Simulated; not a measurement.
# Charge state −1 of V_S in MgS (F-43m)

Wanted: the geometry of V_S at charge −1 in MgS (F-43m), and the states that it brings. We take a cell of 54 host atoms with 1 S taken out.

Calculated with an electronic-structure code; plane-wave PAW DFT, r2SCAN and PBEsol; relaxation and single points of a defect supercell at fixed charge in a uniform background.

## Step 1: Set-up

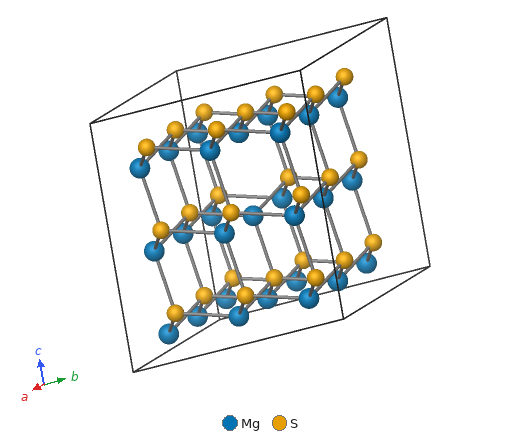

The cell as given, slightly off an axis (magnesium blue, sulfur orange).

The cell holds 53 atoms: 27 Mg and 26 S. Cell: a = 12.014 Å, b = 12.014 Å, c = 12.014 Å, α = 60.0°, β = 60.0°, γ = 60.0°. It derives from MgS (space group F-43m). Nearest the centre at fractional (0.417, 0.417, 0.417): Mg28 at 2.45 Å, Mg32 at 2.45 Å, Mg44 at 2.45 Å, Mg27 at 2.45 Å, S24 at 4.00 Å, S16 at 4.00 Å, S10 at 4.00 Å, S12 at 4.00 Å. The cell carries charge −1.

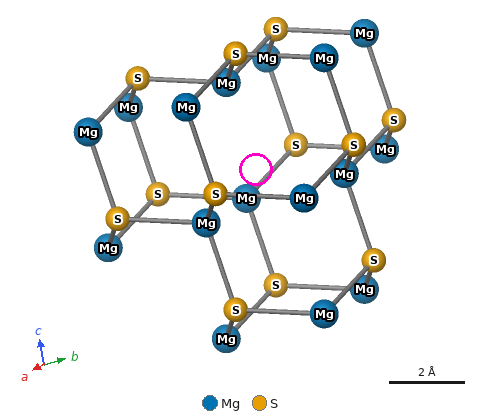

The atoms within 5 Å of the centre. A ring marks the centre wherever it is empty.

The host's dielectric constants go in as inputs: 4.14 for the electrons alone, 6.73 with the ions, computed on the host (DFPT, PBEsol, on the r2SCAN cell), and a cell off the functional's own equilibrium shifts the ionic part.

The cell's shortest repeat is 12.0 Å.

The run is spin-polarised, with the moment locked to 1 μB.

## Step 2: Relaxing the atoms, r2SCAN

Each atom starts 0.05 Å or so off its site in a random direction: a symmetric start keeps its symmetry, and would miss off-centre moves and Jahn–Teller distortions. Forces are taken at one point at (¼, ¼, ¼). The cell holds 1 electron more than the neutral one, with a uniform background that keeps it neutral on the whole. The electron count is odd, so at least one spin is unpaired; this run locks the moment at 1 μB.

The input, qm1_M1.relax/input.yaml:

```yaml
crystal:
  lattice:
    - [0.0, 8.49516063, 8.49516063]
    - [8.49516063, 0.0, 8.49516063]
    - [8.49516063, 8.49516063, 0.0]
  atoms:
    - { symbol: Mg, position: [0.0, 0.0, 0.0] }
    - { symbol: S, position: [0.08333333, 0.08333333, 0.08333333] }
    - { symbol: Mg, position: [0.0, 0.0, 0.33333333] }
    - { symbol: S, position: [0.08333333, 0.08333333, 0.41666667] }
    - { symbol: Mg, position: [0.0, 0.0, 0.66666667] }
    - { symbol: S, position: [0.08333333, 0.08333333, 0.75] }
    - { symbol: Mg, position: [0.0, 0.33333333, 0.0] }
    - { symbol: S, position: [0.08333333, 0.41666667, 0.08333333] }
    - { symbol: Mg, position: [0.0, 0.33333333, 0.33333333] }
    - { symbol: S, position: [0.08333333, 0.41666667, 0.41666667] }
    - { symbol: Mg, position: [0.0, 0.33333333, 0.66666667] }
    - { symbol: S, position: [0.08333333, 0.41666667, 0.75] }
    - { symbol: Mg, position: [0.0, 0.66666667, 0.0] }
    - { symbol: S, position: [0.08333333, 0.75, 0.08333333] }
    - { symbol: Mg, position: [0.0, 0.66666667, 0.33333333] }
    - { symbol: S, position: [0.08333333, 0.75, 0.41666667] }
    - { symbol: Mg, position: [0.0, 0.66666667, 0.66666667] }
    - { symbol: S, position: [0.08333333, 0.75, 0.75] }
    - { symbol: Mg, position: [0.33333333, 0.0, 0.0] }
    - { symbol: S, position: [0.41666667, 0.08333333, 0.08333333] }
    - { symbol: Mg, position: [0.33333333, 0.0, 0.33333333] }
    - { symbol: S, position: [0.41666667, 0.08333333, 0.41666667] }
    - { symbol: Mg, position: [0.33333333, 0.0, 0.66666667] }
    - { symbol: S, position: [0.41666667, 0.08333333, 0.75] }
    - { symbol: Mg, position: [0.33333333, 0.33333333, 0.0] }
    - { symbol: S, position: [0.41666667, 0.41666667, 0.08333333] }
    - { symbol: Mg, position: [0.33333333, 0.33333333, 0.33333333] }
    - { symbol: Mg, position: [0.33333333, 0.33333333, 0.66666667] }
    - { symbol: S, position: [0.41666667, 0.41666667, 0.75] }
    - { symbol: Mg, position: [0.33333333, 0.66666667, 0.0] }
    - { symbol: S, position: [0.41666667, 0.75, 0.08333333] }
    - { symbol: Mg, position: [0.33333333, 0.66666667, 0.33333333] }
    - { symbol: S, position: [0.41666667, 0.75, 0.41666667] }
    - { symbol: Mg, position: [0.33333333, 0.66666667, 0.66666667] }
    - { symbol: S, position: [0.41666667, 0.75, 0.75] }
    - { symbol: Mg, position: [0.66666667, 0.0, 0.0] }
    - { symbol: S, position: [0.75, 0.08333333, 0.08333333] }
    - { symbol: Mg, position: [0.66666667, 0.0, 0.33333333] }
    - { symbol: S, position: [0.75, 0.08333333, 0.41666667] }
    - { symbol: Mg, position: [0.66666667, 0.0, 0.66666667] }
    - { symbol: S, position: [0.75, 0.08333333, 0.75] }
    - { symbol: Mg, position: [0.66666667, 0.33333333, 0.0] }
    - { symbol: S, position: [0.75, 0.41666667, 0.08333333] }
    - { symbol: Mg, position: [0.66666667, 0.33333333, 0.33333333] }
    - { symbol: S, position: [0.75, 0.41666667, 0.41666667] }
    - { symbol: Mg, position: [0.66666667, 0.33333333, 0.66666667] }
    - { symbol: S, position: [0.75, 0.41666667, 0.75] }
    - { symbol: Mg, position: [0.66666667, 0.66666667, 0.0] }
    - { symbol: S, position: [0.75, 0.75, 0.08333333] }
    - { symbol: Mg, position: [0.66666667, 0.66666667, 0.33333333] }
    - { symbol: S, position: [0.75, 0.75, 0.41666667] }
    - { symbol: Mg, position: [0.66666667, 0.66666667, 0.66666667] }
    - { symbol: S, position: [0.75, 0.75, 0.75] }
  host:
    repeats: [3, 3, 3]
    atoms:
      - { symbol: Mg, position: [0.0, 0.0, 0.0] }
      - { symbol: S, position: [0.25, 0.25, 0.25] }
total_charge: -1
basis:
  ecutwfc: 500
  xc_grid: 2
hamiltonian:
  xc: r2scan
  pseudopotentials: { kind: paw, paw: { folder: soft_1 } }
kpoints:
  mp_grid: { grid: [1, 1, 1], shift: [0.25, 0.25, 0.25] }
magnetization:
  spin_polarized: true
  initial_magnetization: 1
  spin_locking: { lock_magnetization: hard }
scf:
  occupations: { method: fixed }
  max_iter: 80
output:
  forces: true
  charged_corrections:
    epsilon: 4.14
    static_epsilon: 6.73
    defect_position: [0.416667, 0.416667, 0.416667]
relax:
  f_tol: 0.02
  max_steps: 80
  random_displacement: { amplitude: 0.05, seed: 4059 }
checkpoint:
  write: "../qm1_M1.relax.run"
  compress: false
  write_wavefunctions: true
  write_every: 100000
```

The run is started by

```sh
$ dft run input.yaml --threads 4 --pin off --max-ram 15073MiB --backend cpu --events-out ev --progress --plain --runs-dir out
```

Numbers of over 12 decimals in the logs are rounded to 6 here.

Output:

```text
[... repeated set-up lines and file paths are left out, and long positions are rounded to six places ...]
Warning: This run holds its total moment fixed (magnetization.spin_locking.lock_magnetization: hard) and mixes its density by anderson or broyden (scf.mixing.algorithm, typed or taken by auto). [...]
Engine: dft, x86_64-unknown-linux-gnu
Pseudopotentials: kind: paw
Pseudopotential: Mg, paw, valence charge 10, recommended cutoff 500 eV (meta_gga), soft_1/Mg.paw
Pseudopotential: S, paw, valence charge 6, recommended cutoff 500 eV (meta_gga), soft_1/S.paw
Functional definition: r2SCAN
  parameter k0 = 0.174
  parameter k1 = 0.065
  parameter a1 = 4.9479
  exchange = r2scan_x(k0 = k0, k1 = k1, a1 = a1)
  correlation = r2scan_c
Crystal: 53 atoms, lattice volume = 1226.153 Å³
Basis set: ecut = 500 eV, 30923 PW (Γ), exchange–correlation on 180×180×180 points (8 copies of the dense FFT grid, shifted against one another)
Bands: 267, of which v1, the nominal top of the filled ones, is band 214 counted from 1 (213 counted from 0)
Symmetry: 1 space group operations
k-points: 1
Non-local potential: Mg, projectors of the file, l = 0: 3, l = 1: 2, l = 2: 1
Non-local potential: S, projectors of the file, l = 0: 2, l = 1: 2, l = 2: 1
PAW form: soft (Blöchl's): semilocal exchange-correlation on the pseudo side does not see the compensation charge
PAW frozen core: Mg, regenerated for the run's functional (the file was generated under x = pbe(κ = 0.804, μ = 0.219515), c = pbe(β = 0.066725))
PAW frozen core: S, regenerated for the run's functional (the file was generated under x = pbe(κ = 0.804, μ = 0.219515), c = pbe(β = 0.066725))
PAW one-centre angular grid: Mg, 302 points (default); XC on 224 Gauss nodes
PAW one-centre angular grid: S, 302 points (default); XC on 160 Gauss nodes
Initial density: superposition of atomic densities (chi_scale 0.1, normalization cell, long waves kept (reshape's long-wave potential 0.17 eV rms))
Starting moments: Σ|m| = 1 μB on 53 of 53 sites
Initial wavefunctions: pseudopotential atomic-orbital guess
Functional: x = r2scan, c = r2scan; τ floored in thin density (d = 2e-4 eV/Å³)
SCF iter   1: F=—  HF=-75636.734087 eV  |F-HF|=—  |Δ(HF+E_count)|=         —  Δρ=1.93e-2 (↑1.73e-2 ↓1.93e-2)  dr2=1.54e1  dr2_τ=9.79e-2  dr2_m=2.23e-2  M=1.000 μB ∫|m|=1.001 μB  β_m=1.20  ethr=3.10e-3  ⟨swp⟩=5.0  Hψ=1558  notcnv=0  defer=94
preconditioner: auto → Resta (q_TF=auto, 2.288 Å⁻¹)  ε∞=3.7  [insulator: Δε(μ)=0.272 eV  Ē_g=8.145 eV  n_scr=258 (ndim 8)  ℏωp=13.4 eV  f_vac=0.000  ε∞_Penn≈3.7]
spin=Collinear: Resta preconditioning applied to the charge; magnetization (m = ρ↑ − ρ↓) channel mixes plain (no charge-response kernel on spin).
SCF iter   2: F=—  HF=-75637.641297 eV  |F-HF|=—  |Δ(HF+E_count)|=   9.07e-1  Δρ=1.32e-2 (↑1.32e-2 ↓1.29e-2)  dr2=8.51e0  dr2_τ=2.76e-2  dr2_m=2.11e-3  M=1.000 μB ∫|m|=1.047 μB  β_m=1.20  ethr=3.10e-3  ⟨swp⟩=2.0  Hψ=588  notcnv=0  defer=94  κ⁻¹=1.0e0(r=1)
SCF iter   3: F=—  HF=-75639.166240 eV  |F-HF|=—  |Δ(HF+E_count)|=    1.52e0  Δρ=3.85e-3 (↑3.85e-3 ↓3.78e-3)  dr2=7.80e-1  dr2_τ=4.30e-3  dr2_m=9.05e-3  M=1.000 μB ∫|m|=1.195 μB  β_m=1.20  ethr=1.99e-3  ⟨swp⟩=4.0  Hψ=1318  notcnv=0  defer=100  κ⁻¹=3.5e-2(r=2)
SCF iter   4: F=—  HF=-75639.446792 eV  |F-HF|=—  |Δ(HF+E_count)|=   2.81e-1  Δρ=2.64e-3 (↑2.22e-3 ↓2.64e-3)  dr2=2.42e-1  dr2_τ=1.25e-3  dr2_m=2.73e-3  M=1.000 μB ∫|m|=1.160 μB  β_m=1.20  ethr=1.83e-4  ⟨swp⟩=3.0  Hψ=571  notcnv=0  defer=103  κ⁻¹=1.6e-2(r=3)
SCF iter   5: F=—  HF=-75639.499092 eV  |F-HF|=—  |Δ(HF+E_count)|=   5.23e-2  Δρ=1.40e-3 (↑1.40e-3 ↓1.13e-3)  dr2=1.39e-1  dr2_τ=3.05e-4  dr2_m=1.48e-3  M=1.000 μB ∫|m|=1.094 μB  β_m=1.20  ethr=5.68e-5  ⟨swp⟩=4.0  Hψ=667  notcnv=0  defer=103  κ⁻¹=3.1e-3(r=4)
SCF iter   6: F=—  HF=-75639.512608 eV  |F-HF|=—  |Δ(HF+E_count)|=   1.35e-2  Δρ=8.86e-4 (↑8.77e-4 ↓8.86e-4)  dr2=7.46e-2  dr2_τ=1.66e-4  dr2_m=1.25e-4  M=1.000 μB ∫|m|=1.064 μB  β_m=1.20  ethr=3.26e-5  ⟨swp⟩=4.0  Hψ=607  notcnv=0  defer=103  κ⁻¹=1.7e-3(r=5)
SCF iter   7: F=—  HF=-75639.518183 eV  |F-HF|=—  |Δ(HF+E_count)|=   5.57e-3  Δρ=4.68e-4 (↑4.68e-4 ↓4.35e-4)  dr2=1.14e-2  dr2_τ=4.04e-5  dr2_m=2.87e-4  M=1.000 μB ∫|m|=1.051 μB  β_m=1.20  ethr=1.75e-5  ⟨swp⟩=4.0  Hψ=816  notcnv=0  defer=103  κ⁻¹=2.0e-4(r=6)
SCF iter   8: F=—  HF=-75639.522892 eV  |F-HF|=—  |Δ(HF+E_count)|=   4.71e-3  Δρ=2.18e-4 (↑2.18e-4 ↓2.11e-4)  dr2=4.80e-3  dr2_τ=1.28e-5  dr2_m=7.12e-5  M=1.000 μB ∫|m|=1.049 μB  β_m=1.20  ethr=2.66e-6  ⟨swp⟩=3.5  Hψ=901  notcnv=0  defer=102  κ⁻¹=8.6e-5(r=7)
SCF iter   9: F=—  HF=-75639.524089 eV  |F-HF|=—  |Δ(HF+E_count)|=   1.20e-3  Δρ=1.64e-4 (↑1.64e-4 ↓1.53e-4)  dr2=1.10e-3  dr2_τ=8.38e-6  dr2_m=1.42e-5  M=1.000 μB ∫|m|=1.058 μB  β_m=1.20  ethr=1.13e-6  ⟨swp⟩=3.5  Hψ=919  notcnv=0  defer=103  κ⁻¹=3.1e-5(r=8)
SCF iter  10: F=—  HF=-75639.524815 eV  |F-HF|=—  |Δ(HF+E_count)|=   7.26e-4  Δρ=7.46e-5 (↑7.46e-5 ↓6.68e-5)  dr2=2.33e-4  dr2_τ=1.59e-6  dr2_m=3.34e-6  M=1.000 μB ∫|m|=1.058 μB  β_m=1.20  ethr=2.57e-7  ⟨swp⟩=3.0  Hψ=687  notcnv=0  defer=103  κ⁻¹=1.6e-5(r=8)
SCF iter  11: F=—  HF=-75639.524990 eV  |F-HF|=—  |Δ(HF+E_count)|=   1.75e-4  Δρ=2.78e-5 (↑2.46e-5 ↓2.78e-5)  dr2=3.20e-5  dr2_τ=1.69e-7  dr2_m=8.15e-7  M=1.000 μB ∫|m|=1.056 μB  β_m=1.20  ethr=5.46e-8  ⟨swp⟩=3.0  Hψ=877  notcnv=0  defer=103  κ⁻¹=4.3e-5(r=8)
SCF iter  12: F=—  HF=-75639.525001 eV  |F-HF|=—  |Δ(HF+E_count)|=   1.16e-5  Δρ=1.71e-5 (↑1.71e-5 ↓1.68e-5)  dr2=9.29e-6  dr2_τ=8.75e-8  dr2_m=1.88e-7  M=1.000 μB ∫|m|=1.056 μB  β_m=1.20  ethr=2.34e-9  ⟨swp⟩=5.0  Hψ=1555  notcnv=0  κ⁻¹=4.5e-5(r=8)
SCF iter  13: F=—  HF=-75639.525008 eV  |F-HF|=—  |Δ(HF+E_count)|=   6.86e-6  Δρ=1.03e-5 (↑1.03e-5 ↓8.06e-6)  dr2=4.66e-6  dr2_τ=3.15e-8  dr2_m=1.24e-7  M=1.000 μB ∫|m|=1.055 μB  β_m=1.20  ethr=2.18e-9  ⟨swp⟩=5.0  Hψ=1366  notcnv=0  κ⁻¹=1.4e-5(r=8)
SCF iter  14: F=-75639.525010 eV  HF=-75639.525011 eV  |F-HF|=2.51e-7  |Δ(HF+E_count)|=   2.60e-6  Δρ=4.17e-6 (↑4.17e-6 ↓3.79e-6)  dr2=8.60e-7  dr2_τ=4.50e-9  dr2_m=2.00e-8  M=1.000 μB ∫|m|=1.055 μB  ethr=1.09e-9  ⟨swp⟩=4.0  Hψ=1219  notcnv=0
SCF 1 converged in 14 iterations: F = -75639.525010 eV  dr2 = 8.60e-7
  greatest PAW one-centre occupation: 1.000 electrons in one spin orbital (limit 2), on the Mg atom at site 24 (counted from 0), in its partial waves of l = 0
relax step   1: F+E_penalty+E_count = -75639.52501046 eV  Δ(F+E_penalty+E_count) = +0.000e0 eV  max|allowed force component| = 7.820e-1 eV/Å  Δτ_max = 0.0000 Å  (14 SCF iters, dr2 threshold 1.00e-5 eV, accepted)
[... the SCF cycles and remarks between the steps are left out from here to the last step ...]
[...]
SCF iter   4: F=—  HF=-75640.650042 eV  |F-HF|=—  |Δ(HF+E_count)|=   1.45e-4  Δρ=2.01e-5 (↑1.50e-5 ↓2.01e-5)  dr2=1.85e-5  dr2_τ=7.32e-8  dr2_m=3.32e-7  M=1.000 μB ∫|m|=1.266 μB  β_m=1.20  ethr=4.44e-8  ⟨swp⟩=2.0  Hψ=865  notcnv=0  defer=94  κ⁻¹=4.3e-3(r=3)
SCF iter   5: F=—  HF=-75640.650597 eV  |F-HF|=—  |Δ(HF+E_count)|=   5.56e-4  Δρ=1.10e-5 (↑1.10e-5 ↓9.05e-6)  dr2=6.40e-6  dr2_τ=1.96e-8  dr2_m=1.03e-7  M=1.000 μB ∫|m|=1.265 μB  β_m=1.20  ethr=4.34e-9  ⟨swp⟩=3.0  Hψ=837  notcnv=0  defer=94  κ⁻¹=1.7e-3(r=4)
SCF iter   6: F=—  HF=-75640.650599 eV  |F-HF|=—  |Δ(HF+E_count)|=   1.35e-6  Δρ=4.86e-6 (↑4.19e-6 ↓4.86e-6)  dr2=1.30e-6  dr2_τ=3.91e-9  dr2_m=3.67e-8  M=1.000 μB ∫|m|=1.265 μB  β_m=1.20  ethr=1.50e-9  ⟨swp⟩=3.0  Hψ=814  notcnv=0  defer=94  κ⁻¹=6.4e-4(r=5)
SCF iter   7: F=—  HF=-75640.650599 eV  |F-HF|=—  |Δ(HF+E_count)|=   8.88e-7  Δρ=2.05e-6 (↑2.05e-6 ↓1.89e-6)  dr2=2.48e-7  dr2_τ=7.07e-10  dr2_m=7.90e-9  M=1.000 μB ∫|m|=1.265 μB  β_m=1.20  ethr=3.05e-10  ⟨swp⟩=2.5  Hψ=794  notcnv=0  defer=94  κ⁻¹=8.3e-5(r=6)
SCF iter   8: F=—  HF=-75640.650600 eV  |F-HF|=—  |Δ(HF+E_count)|=   1.72e-7  Δρ=1.45e-6 (↑1.45e-6 ↓1.29e-6)  dr2=1.28e-7  dr2_τ=5.48e-10  dr2_m=1.19e-9  M=1.000 μB ∫|m|=1.265 μB  β_m=1.20  ethr=2.34e-11  ⟨swp⟩=5.0  Hψ=1542  notcnv=0  κ⁻¹=1.7e-5(r=7)
SCF iter   9: F=—  HF=-75640.650600 eV  |F-HF|=—  |Δ(HF+E_count)|=   7.32e-8  Δρ=5.60e-7 (↑4.69e-7 ↓5.60e-7)  dr2=1.17e-8  dr2_τ=5.25e-11  dr2_m=5.54e-10  M=1.000 μB ∫|m|=1.265 μB  β_m=1.20  ethr=2.34e-11  ⟨swp⟩=4.5  Hψ=1539  notcnv=0  κ⁻¹=3.4e-6(r=8)
SCF iter  10: F=-75640.650600 eV  HF=-75640.650600 eV  |F-HF|=3.06e-10  |Δ(HF+E_count)|=   8.89e-9  Δρ=3.37e-7 (↑3.37e-7 ↓3.20e-7)  dr2=4.37e-9  dr2_τ=1.43e-11  dr2_m=7.39e-11  M=1.000 μB ∫|m|=1.265 μB  ethr=2.73e-12  ⟨swp⟩=4.0  Hψ=1347  notcnv=0
SCF 10 converged in 10 iterations: F = -75640.650600 eV  dr2 = 4.37e-9
relax step  10: F+E_penalty+E_count = -75640.65059972 eV  Δ(F+E_penalty+E_count) = -1.026e-3 eV  max|allowed force component| = 7.366e-3 eV/Å  Δτ_max = 0.0172 Å  (10 SCF iters, accepted)
NSCF: frozen V_eff on 1 k-points
the band table was solved once a step of the walk had ended and its energy, with any forces and stress, was formed, with the checks that follow a solve (2546 applications of the Hamiltonian). They found nothing against the state; [...]
iter 1 solved again at ethr=1.02e-12 eV; its pass at ethr=3.10e-3 eV (dr2=4.37e-9 eV) is discarded
SCF iter   1: F=—  HF=-75640.650600 eV  |F-HF|=—  |Δ(HF+E_count)|=         —  Δρ=3.36e-7 (↑3.36e-7 ↓3.20e-7)  dr2=4.34e-9  dr2_τ=1.44e-11  dr2_m=7.40e-11  M=1.000 μB ∫|m|=1.265 μB  β_m=1.20  ethr=1.02e-12  ⟨swp⟩=2.0  Hψ=1681  notcnv=0
SCF iter   2: F=-75640.650600 eV  HF=-75640.650600 eV  |F-HF|=1.21e-9  |Δ(HF+E_count)|=  8.73e-11  Δρ=2.41e-7 (↑2.41e-7 ↓2.39e-7)  dr2=2.60e-9  dr2_τ=7.71e-12  dr2_m=8.75e-12  M=1.000 μB ∫|m|=1.265 μB  ethr=1.02e-12  ⟨swp⟩=3.0  Hψ=964  notcnv=0
SCF 11 converged in 2 iterations: F = -75640.650600 eV  dr2 = 2.60e-9
NSCF: frozen V_eff on 1 k-points
the band table was solved once a step of the walk had ended and its energy, with any forces and stress, was formed, with the checks that follow a solve (1774 applications of the Hamiltonian). They found nothing against the state; [...]
SCF converged after 2 iterations
Stability not checked: this state was not tested for a lower state beside it, because the mixer in use, unlike msr1, does not test its closes by its own steps (another_mixer; see scf.mixing.algorithm and scf.lower_state_search)
Magnetization: 1.0000 μB (214.0000 up, 213.0000 down)
Absolute magnetization: 1.2597 μB (∫|ρ↑−ρ↓|, with the PAW one-centre terms)
Spin contamination: 0.0310 ħ² per cell (⟨S²⟩ above its minimum at these occupations)
Per-site moments (μB) at R_I (Å): [(0.00055226, 1.010445), (9.019635574072777e-6, 1.011595), (0.00162339, 1.010797), [... 50 left out ...]
Free energy (F): -75640.650600 eV
Harris-Foulkes:  -75640.650600 eV  (|F-HF|=1.21e-9)
Internal energy: -75640.650600 eV  (E = F + TS)
E sigma→0 (E₀):  -75640.650600 eV
Fermi energy:    6.184652 (↑ 6.184652, ↓ 4.198386) eV
--- Per-component energies (eV) ---
  E_band       = -10520.660502
  E_kinetic    = 4667.702714
  E_local      = -53543.570616  (includes V_loc(G=0)·N_el)
  E_nonlocal   = 6158.833146
  E_hartree    = 18608.095403
  E_xc         = -2890.152084
  E_vxc        = -3330.237331  (∫ρ·V_xc dr)
  E_paw        = -24277.920219  (= ΣΔE_a)
  E_vpaw       = -1863.550706  (= ΣTr[D̂ρ^β])
  E_aug_tail   = -0.000556  (compensation charges beyond the density's cutoff)
  E_vtau       = 173.972037  (kinetic-family band-sum trace: ∫τ·v_τ [+ j·A + Jᵃ·Aᵃ] dr)
  E_ewald      = -24360.076836
  E_core_change = -3.561552  (= ΣΔE_core)
  E_smearing   = -0.000000  (= −TS)
  E_closure    = -0.000000  (closes the sum)
  E_deformation_potential = -10.256084  (in the stress; not in F)
  Σ components = -75640.650600   (vs F -75640.650600, Δ=0.00e0)
--- Forces (eV/Å), atoms counted from 1 ---
  atom   1  Mg    -0.00031443     0.00120836     0.00047900
  atom   2  S      0.00060947     0.00032139     0.00011969
  [... 7 atoms left out ...]
  atom  10  S      0.00487924    -0.00114396    -0.00142415
  [... 1 atom left out ...]
  atom  12  S     -0.00211597     0.00184238    -0.00234705
  [... 3 atoms left out ...]
  atom  16  S      0.00172368    -0.00127486    -0.00009225
  [... 7 atoms left out ...]
  atom  24  S     -0.00008471    -0.00103934     0.00070874
  [... 2 atoms left out ...]
  atom  27  Mg    -0.00186177     0.00140402     0.00500715
  atom  28  Mg     0.00504168     0.00383179     0.00465999
  atom  29  S     -0.00130526    -0.00198996     0.00110239
  [... 1 atom left out ...]
  atom  31  S     -0.00051233     0.00233990     0.00042171
  atom  32  Mg     0.00316335    -0.00005000    -0.00300776
  [... 11 atoms left out ...]
  atom  44  Mg    -0.00727326     0.00548021     0.00055124
  [... 9 atoms left out ...]
  max |Σ_I F_I| component: 4.37e-3 eV/Å
--- Charged-cell corrections in eV (Makov–Payne, q = -1.000 e, ε = 6.730) ---
  F (periodic)     = -75640.650600  (uncorrected; the corrections below are reported, never added to it)
  E_corr1          = +0.288690  (monopole, q²α_M/2εL)
  F Makov-Payne    = -75640.361910  (F + E_corr1; no measured alignment; for a localised charge, not one spread in a band: unchecked)
  no potential alignment in this run, which stands beside a crystal: run the host's input off dft write-host-input, and read the two finished runs by dft place-levels (neither reads a slab, a wire or a sheet, whose cell leaves a vacuum)
--- Band table (eV) ---
  k-point 0 ↑: bands = ["-74.0208", "-74.0189", "-73.9607", "-73.9568", [... 259 left out ...] "10.8932", "10.9135", "10.9541", "10.9727"]
  k-point 0 ↓: bands = ["-74.0209", "-74.0194", "-73.9607", "-73.9567", [... 259 left out ...] "10.9224", "10.9401", "10.9709", "11.0193"]
--- Relaxed structure (10 steps of the walk, 8 accepted, 0 SCFs on fresh bases) ---
  F+E_penalty+E_count = -75640.65059972 eV   max|allowed force component| = 7.366e-3 eV/Å
  atoms:
    - { symbol: Mg, position: [3.925821056475546e-5, -0.000156, -8.017575326213456e-6] }
    - { symbol: S, position: [0.084621, 0.082503, 0.082749] }
    [... 7 atoms left out ...]
    - { symbol: S, position: [0.097566, 0.411754, 0.411940] }
    [... 1 atom left out ...]
    - { symbol: S, position: [0.084222, 0.414882, 0.749459] }
    [... 3 atoms left out ...]
    - { symbol: S, position: [0.084388, 0.749265, 0.414935] }
    [... 7 atoms left out ...]
    - { symbol: S, position: [0.414016, 0.096317, 0.744171] }
    [... 2 atoms left out ...]
    - { symbol: Mg, position: [0.362269, 0.332101, 0.332418] }
    - { symbol: Mg, position: [0.337537, 0.361866, 0.635124] }
    - { symbol: S, position: [0.419316, 0.415736, 0.751559] }
    [... 1 atom left out ...]
    - { symbol: S, position: [0.414074, 0.744041, 0.096451] }
    - { symbol: Mg, position: [0.337748, 0.635159, 0.361969] }
    [... 11 atoms left out ...]
    - { symbol: Mg, position: [0.631844, 0.335864, 0.335741] }
    [... 9 atoms left out ...]
```

Elapsed: 12 min, on 4 threads of Intel Xeon Platinum 8259CL at 2.50GHz (Skylake/Cascade Lake), shared host; peak memory 4.9 GiB.

(Continued in part 2 of 2.)

[Logs are printed without paths, hosts, clocks, repeated set-up lines and the standing remarks that a program may print on its own settings, such as how far it seeks lower states.]

[Hosts, paths, dates, database ids (printed as entryN), source tags and the programs' standing remarks are cut or masked in the printed files.]

[A defect's name tells the site on which it was built; relaxed atoms can leave that site.]

[For some hosts the program warned that the k-mesh of the response run may be too coarse for force constants and the static dielectric constant; such warnings are not shown here.]
